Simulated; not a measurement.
# Te on the Cl site in CsAgCl₂: how the atoms around it move

Te on the Cl site in CsAgCl₂, a crystal with space group Cmcm: charge state −1, in a supercell of 32 atoms. The atoms were relaxed with PBEsol.

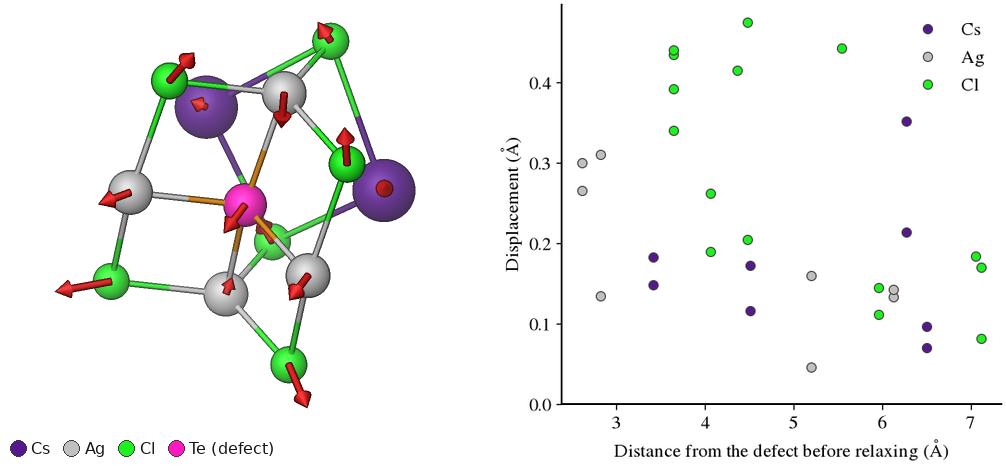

Left: the surroundings of the defect before relaxing, with arrows 3 times as long as the displacements. Right: how far each other atom moves.

The nearest neighbours of the Te atom are four Ag. Some of them move toward it and others away: Ag from 2.61–2.81 Å to 2.63–2.72 Å. Te itself leaves the site's centre by 0.32 Å. The largest displacement of another atom is 0.48 Å; beyond 4.4 Å, half the shortest distance between a defect and its periodic image, no atom moves by more than 0.48 Å.

The run (relaxation of atoms, PBEsol, Cs8Ag8TeCl15, 32 atoms, charge -1, k-mesh 1×1×1, cutoff 420 eV) took 81 s on 2 threads of Arm Neoverse V2, shared host.
